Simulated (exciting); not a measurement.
# Core excitons at the Cl L₂,₃ edge of CdCl2, part 3 of 3

Aim: the Cl L₂,₃ absorption edge of CdCl2 with the electron–hole interaction treated explicitly, and what each term of the kernel does.

exciting sodium; X-ray absorption, core-level Bethe-Salpeter equation, exchange and statically screened direct term, Tamm-Dancoff, all-electron LAPW+lo LDA.

So far. Step 6 (Exchange alone): Maxima (height): 14.7 eV (0.93), 17.3 eV (0.96) and 18.7 eV (0.86). Against the independent-particle run the r.m.s. difference is 4 %. The highest maximum lies at 17.3 eV (0.96), against 14.6 eV (0.96). Step 7 (Direct term alone): Maxima (height): 4.6 eV (0.57), 6.1 eV (0.63), 10.4 eV (1.03) and 14.9 eV (0.74). Against the singlet run the r.m.s. difference is 5 %.

The database entry behind the starting cell has ideal inner coordinates that were not refined, so it need not match the best structure at ambient conditions.

## (9) Local-field cutoff

Changed against the first singlet run: cutoff of the screened term (bohr⁻¹) from 3 to 4.

input.xml reads:

```
<input>
  <title>CdCl2</title>
  <structure speciespath="." autormt="false" epslat="1.0e-5">
    <crystal>
      <basevect>3.6377227892 2.1002402316 10.9982060433</basevect>
      <basevect>-3.6377227892 2.1002402316 10.9982060433</basevect>
      <basevect>0.0000000000 -4.2004804632 10.9982060433</basevect>
    </crystal>
    <species speciesfile="Cd.xml" rmt="2.300">
      <atom coord="0.0000000000 0.0000000000 0.0000000000"/>
    </species>
    <species speciesfile="Cl.xml" rmt="2.300">
      <atom coord="0.7500000000 0.7500000000 0.7500000000"/>
      <atom coord="0.2500000000 0.2500000000 0.2500000000"/>
    </species>
  </structure>
  <groundstate do="skip" xctype="LDA_PW" ngridk="4 4 4" rgkmax="7" gmaxvr="14" nempty="8" swidth="0.001" maxscl="100" epsengy="1e-5"/>
  <xs xstype="BSE" ngridk="3 3 3" ngridq="3 3 3" vkloff="0.097 0.273 0.493" rgkmax="7" nempty="31" gqmax="4" lmaxapwwf="5" lmaxemat="3" broad="0.01654" tevout="true">
    <energywindow intv="6.382 8.061" points="456"/>
    <screening screentype="full" nempty="53"/>
    <BSE xas="true" xasspecies="2" xasatom="1" xasedge="L23" bsetype="singlet" nstlxas="1 27"/>
    <qpointset>
      <qpoint>0 0 0</qpoint>
    </qpointset>
    <plan>
      <doonly task="xsgeneigvec"/>
      <doonly task="screen"/>
      <doonly task="scrcoulint"/>
    </plan>
  </xs>
</input>
```

input.xml for the exchange start (cutoff and plan only) reads:

```
  gqmax="2.5"
  <plan>
    <doonly task="exccoulint"/>
  </plan>
```

input.xml for the last start (plan only) reads:

```
  <plan>
    <doonly task="bse"/>
  </plan>
```

Run with:

```console
OMP_NUM_THREADS=1 mpirun -n 2 exciting
OMP_NUM_THREADS=1 mpirun -n 2 exciting
OMP_NUM_THREADS=2 exciting
```

Numbers of over 12 decimals in the logs are rounded to 6 here.

What it wrote:

```text
| EXCITING SODIUM started for task xsgeneigvec ( 301)                          =
One-shot GS runs for BSE calculations
One-shot GS runs for k+qmt/2 grids
Info(xsgeneigvec): Generating eigenvectors for Q-point      1
Info(xsgeneigvec): Generation of eigenvectors finished
| EXCITING SODIUM started for task screen ( 430)                               =
Info(screenlauncher): Calculating screening for unshifted q-grid.
Info(screenlauncher): Number of q points:       6
Info(screenlauncher): lowest (partially)  unoccupied state:     17
[...]
Info(setup_bse_block): Setting up RR part of hamiltonian
Info(setup_bse_block): Singlet spin state
Info(bse): Diagonalizing RR Hamiltonian (TDA)
Info(bse): Invoking Lapack routine ZHEEVR
      4374 eigen solutions found in the interval:
         i1=       1 i2=    4374
Info(bse): Writing excition energies and oscillator strengths to text file.
Info(makespectrum_dist): Making spectrum using formula for coupling with time reversed AR basis.
Info(makespectrum_dist): Using formalism for vanishing momentum transfer.
Info(writederived): Writing quantities derived from the macroscopic dielectric function.
Info(bselauncher): Spectrum finished for iqmt=  1
Info(bselauncher): All done for BSE type singlet
```

It took 24 min on 2 MPI ranks of Arm Neoverse V1, shared host.

The spectrum differs from the singlet run by 2 % r.m.s. 

```
E (eV)  first run  this run
  -2.0       0.03      0.03
  -1.0       0.09      0.10
   0.0       0.09      0.10
   1.0       0.12      0.12
   2.0       0.20      0.21
   3.0       0.26      0.28
   4.0       0.46      0.48
   5.0       0.52      0.53
   6.0       0.58      0.60
   7.0       0.56      0.57
   8.0       0.68      0.68
   9.0       0.75      0.76
  10.0       0.92      0.93
  11.0       0.95      0.95
  12.0       0.92      0.91
  13.0       0.87      0.86
  14.0       0.76      0.75
  15.0       0.77      0.75
  16.0       0.69      0.67
  17.0       0.55      0.54
  18.0       0.52      0.51
  19.0       0.49      0.48
```

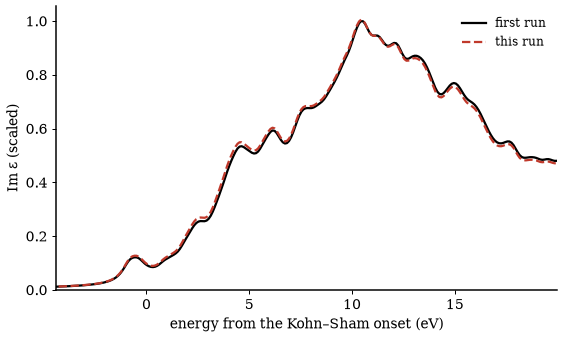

This run beside the first singlet run.

## (10) From independent particles to the full kernel

| level | curve passes 0.15 (eV) | highest maximum (eV) | its height |
| --- | --- | --- | --- |
| IP | 4.8 | 14.6 | 0.96 |
| RPA | 5.0 | 17.3 | 0.96 |
| direct only | 1.5 | 10.4 | 1.03 |
| singlet | 1.6 | 10.4 | 1.00 |

```csv
E (eV),IP,RPA,direct only,singlet
-2.0,0.01,0.01,0.03,0.03
-1.0,0.01,0.01,0.10,0.09
0.0,0.02,0.02,0.10,0.09
1.0,0.05,0.04,0.12,0.12
2.0,0.05,0.05,0.22,0.20
3.0,0.08,0.08,0.29,0.26
4.0,0.12,0.12,0.50,0.46
5.0,0.16,0.15,0.55,0.52
6.0,0.27,0.25,0.62,0.58
7.0,0.29,0.27,0.60,0.56
8.0,0.30,0.29,0.72,0.68
9.0,0.37,0.35,0.80,0.75
10.0,0.40,0.37,0.96,0.92
11.0,0.51,0.47,0.95,0.95
12.0,0.67,0.62,0.91,0.92
13.0,0.82,0.77,0.85,0.87
14.0,0.84,0.79,0.73,0.76
15.0,0.92,0.90,0.74,0.77
16.0,0.86,0.85,0.65,0.69
17.0,0.96,0.95,0.52,0.55
18.0,0.85,0.86,0.49,0.52
19.0,0.82,0.84,0.46,0.49
```

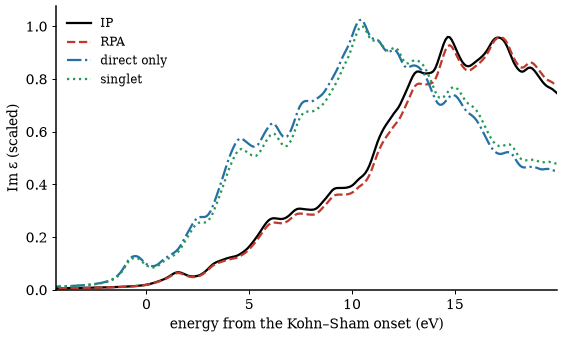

The spectrum at each level.

## (11) Results

```
absorber and edge   : Cl L₂,₃, atom 2
surroundings        : nearest neighbours 3 Cd at 2.66 Å (site symmetry 3m)
first bright state  : -0.83 eV from the Kohn–Sham onset, on this mesh
highest maximum     : 10.4 eV
cost of the BSE run : 20 min on 2 MPI ranks of Arm Neoverse V1, shared host; the last task ran on as many threads
```

Is a core exciton bound? Yes on this mesh: the first bright state (over 5 % of the brightest) lies at -0.83 eV from the Kohn–Sham onset and at -1.37 eV from the lowest bare transition of its own mesh. Changing the half width (eV) from 0.45 to 1.35 alters the spectrum by 11 % r.m.s. Changing the cutoff of the screened term (bohr⁻¹) from 3 to 4 alters the spectrum by 2 % r.m.s. Exchange alone changes the independent-particle spectrum by 4 % r.m.s. Leaving exchange out of the full kernel changes the spectrum by 5 % r.m.s. A mesh of 27 points doesn't converge binding energies, and fine structure above the first lines is partly noise of the mesh. The kernel cutoff is low for a compact core orbital, so the effect of exchange is a lower bound. The zero comes from the unshifted 4×4×4 ground-state mesh; it is exact only where the band minimum lies on that mesh. The conduction states carry no spin here, so the exchange coupling to the spinor core hole is only partly held. The Kohn–Sham onset, 186 eV, is no photon energy: the scale needs a rigid shift. No quasiparticle correction widens the gap or stretches the bands. Vibrations and energy-dependent lifetimes are left out. The structure is a published determination, not relaxed.

[Banner, clock and machine lines of the logs are left out without a mark of their own.]

[Logs are printed without paths, hosts, clocks, repeated set-up lines and the standing remarks that a program may print on its own settings, such as how far it seeks lower states.]

[Hosts, paths, dates, database ids (printed as entryN), source tags and the programs' standing remarks are cut or masked in the printed files.]
